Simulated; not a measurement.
## Geometry relaxation of NH₃

- system: NH₃
- method: RKS PBE0-D4/def2-TZVP

Figures and captions count atoms from 1; the log counts them from 0 in places.

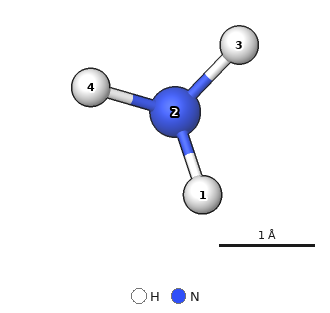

**Figure 1.** The structure as given in the input (ball-and-stick view, seen on its broad side; atoms are numbered from 1 in the order of the input).

Results in brief

| quantity | value |
| --- | --- |
| outcome | converged |
| total energy | −1537.8084 eV |
| mean-field energy | −1537.7993 eV |
| dispersion energy | −0.0091 eV |
| SCF solution under orbital rotations | stable |
| largest force (length of the vector) at the end | 0.003 eV/Å |
| dipole moment | 1.69 D |
| hardware | 8 threads of AMD EPYC, 31 GiB of memory available, shared host |
| peak memory | 0.52 GiB |

Input
```yaml
crystal:
  periodic: [false, false, false]
  atoms:
    - {symbol: H, position_ang: [2.269678, 0.913362, -0.027169]}
    - {symbol: N, position_ang: [1.412014, 1.162244, -0.504756]}
    - {symbol: H, position_ang: [1.605337, 1.144852, -1.498820]}
    - {symbol: H, position_ang: [1.194511, 2.119449, -0.255477]}
basis:
  gaussian: {orbitals: def2-TZVP}
hamiltonian: {xc: pbe0, dispersion: d4}
relax: {f_tol: 0.005, max_steps: 200}
```

Launched with:
```bash
dft run in.yaml --threads 8 --pin off --events-out ev --progress --plain --max-ram 19148MiB
```

Log
```
Functional definition: PBE0
  name "PBE0"
  cite "Adamo & Barone, J. Chem. Phys. 110, 6158 (1999) doi:10.1063/1.478522"
  cite "Perdew, Burke & Ernzerhof, Phys. Rev. Lett. 77, 3865 (1996) doi:10.1103/PhysRevLett.77.3865"
  parent pbe
  parameter a = 0.25
  parameter kappa = 0.804
  parameter beta = 0.06672455060314922
  exchange = (1 - a)*pbe_x(kappa = kappa, mu = beta*pi^2/3) + a*exact_x
  correlation = pbe_c(beta = beta)
287 factors; their error is unknown
mean field evaluation 1: about -1532.4592 eV, gradient 5.4e1 eV
mean field evaluation 2: about -1528.0143 eV, gradient 6.8e1 eV
mean field evaluation 4: about -1537.8008 eV, gradient 1.4e-1 eV
mean field evaluation 8: about -1537.7991 eV, gradient 2.2e-1 eV
mean field -1537.79919370 eV, -56.5130780108 hartree, gradient 1.9e-5 eV, S^2 0.000000; 0 other end points of the search recorded, 0 dependent functions left out
the calculation of the forces begins
reference -1537.79921001 eV, -56.5130786099 hartree; 5, 5 occupied and 44, 44 virtual orbitals, 287 factors
relax step   1: F+E_penalty+E_count = -1537.80830620 eV  Δ(F+E_penalty+E_count) = +0.000e0 eV  max|allowed force component| = 2.741e-2 eV/Å  Δτ_max = 0.0000 Å  (20 SCF iters, accepted)
these checks for a lower state are left out or cut short: starts, cluster_reference, orbital_swaps, neighbouring_geometries, increment
287 factors; their error is unknown
mean field evaluation 16: about -1537.8010 eV, gradient 6.8e-5 eV
mean field -1537.79928411 eV, -56.5130813332 hartree, gradient 8.6e-6 eV, S^2 0.000000; 0 other end points of the search recorded, 0 dependent functions left out
the calculation of the forces begins
reference -1537.79930040 eV, -56.5130819319 hartree; 5, 5 occupied and 44, 44 virtual orbitals, 287 factors
relax step   2: F+E_penalty+E_count = -1537.80839629 eV  Δ(F+E_penalty+E_count) = -9.009e-5 eV  max|allowed force component| = 1.770e-2 eV/Å  Δτ_max = 0.0013 Å  (25 SCF iters, accepted)
these checks for a lower state are left out or cut short: starts, cluster_reference, orbital_swaps, neighbouring_geometries, increment
287 factors; their error is unknown
mean field -1537.79926456 eV, -56.5130806148 hartree, gradient 8.6e-6 eV, S^2 0.000000; 0 other end points of the search recorded, 0 dependent functions left out
the calculation of the forces begins
reference -1537.79928083 eV, -56.5130812129 hartree; 5, 5 occupied and 44, 44 virtual orbitals, 287 factors
relax step   3: F+E_penalty+E_count = -1537.80838619 eV  Δ(F+E_penalty+E_count) = +1.009e-5 eV  max|allowed force component| = 3.208e-2 eV/Å  Δτ_max = 0.0031 Å  (25 SCF iters, rejected (line search))
these checks for a lower state are left out or cut short: starts, cluster_reference, orbital_swaps, neighbouring_geometries, increment
287 factors; their error is unknown
mean field evaluation 32: about -1537.7993 eV, gradient 4.9e-5 eV
mean field -1537.79931140 eV, -56.5130823360 hartree, gradient 8.6e-6 eV, S^2 0.000000; 0 other end points of the search recorded, 0 dependent functions left out
the calculation of the forces begins
reference -1537.79932768 eV, -56.5130829344 hartree; 5, 5 occupied and 44, 44 virtual orbitals, 287 factors
relax step   4: F+E_penalty+E_count = -1537.80842669 eV  Δ(F+E_penalty+E_count) = -3.040e-5 eV  max|allowed force component| = 2.776e-3 eV/Å  Δτ_max = 0.0015 Å  (25 SCF iters, accepted)
```

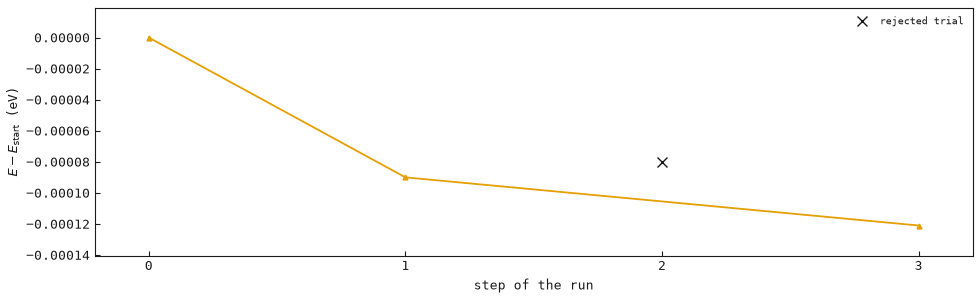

**Figure 2.** Progress of the relaxation, step by step (the first geometry is step 0 here and step 1 in the log). Over 3 geometry steps the energy falls by next to nothing (0.0 eV). Largest force component: 0.027 eV/Å at the start, 0.0028 eV/Å at the end. The line search rejected the trial step at point 2 (counted from 0) and went back. The atoms keep their places after the best rigid fit (all moves are under 0.005 Å).

```
287 factors; their error is unknown
mean field -1537.79931140 eV, -56.5130823360 hartree, gradient 8.6e-6 eV, S^2 0.000000; 1 other end points of the search recorded, 0 dependent functions left out
the calculation of the forces begins
reference -1537.79932768 eV, -56.5130829344 hartree; 5, 5 occupied and 44, 44 virtual orbitals, 287 factors
Total energy: -1537.80844297 eV, -56.5134179152 hartree
Atom 0 at     2.269366     0.914817    -0.028037 Å, force     0.000758     0.000763    -0.000639 eV/Å
Atom 1 at     1.410100     1.160291    -0.504105 Å, force    -0.002776    -0.001335     0.000609 eV/Å
Atom 2 at     1.605848     1.146243    -1.497451 Å, force     0.001028     0.000525     0.000342 eV/Å
Atom 3 at     1.196226     2.118557    -0.256629 Å, force     0.000990     0.000047    -0.000312 eV/Å
Dipole moment:     0.263180     0.218611    -0.084414 e Å
```

Trajectory as extended XYZ (Å, eV, eV/Å), 4 frames, from step=1 to step=4
```
4
Properties=species:S:1:pos:R:3:forces:R:3 step=1 energy=-1537.80831
H     2.2697    0.9134   -0.0272   -0.0120   0.0185  -0.0133
N     1.4120    1.1622   -0.5048   -0.0111  -0.0171   0.0010
H     1.6053    1.1449   -1.4988    0.0023   0.0162   0.0274
H     1.1945    2.1194   -0.2555    0.0207  -0.0175  -0.0151
4
Properties=species:S:1:pos:R:3:forces:R:3 step=2 energy=-1537.80840
H     2.2694    0.9142   -0.0277    0.0036   0.0064  -0.0015
N     1.4112    1.1614   -0.5045   -0.0149  -0.0177   0.0047
H     1.6056    1.1456   -1.4979    0.0039   0.0075   0.0008
H     1.1955    2.1188   -0.2562    0.0074   0.0038  -0.0040
4
Properties=species:S:1:pos:R:3:forces:R:3 step=3 energy=-1537.80839 accepted=F
H     2.2698    0.9151   -0.0281   -0.0233   0.0038  -0.0119
N     1.4090    1.1593   -0.5037    0.0260   0.0308  -0.0089
H     1.6062    1.1466   -1.4976   -0.0067  -0.0025   0.0272
H     1.1966    2.1189   -0.2568    0.0040  -0.0321  -0.0064
4
Properties=species:S:1:pos:R:3:forces:R:3 step=4 energy=-1537.80843
H     2.2694    0.9148   -0.0280    0.0008   0.0008  -0.0006
N     1.4101    1.1603   -0.5041   -0.0028  -0.0013   0.0006
H     1.6058    1.1462   -1.4975    0.0010   0.0005   0.0003
H     1.1962    2.1186   -0.2566    0.0010   0.0000  -0.0003
```

Cost: the PBE0-D4/def2-TZVP relaxation behind this (4 atoms in its input) took 0.3 s (wall time) on 8 threads of AMD EPYC 9R45. The machine was shared, and the program was a development build.
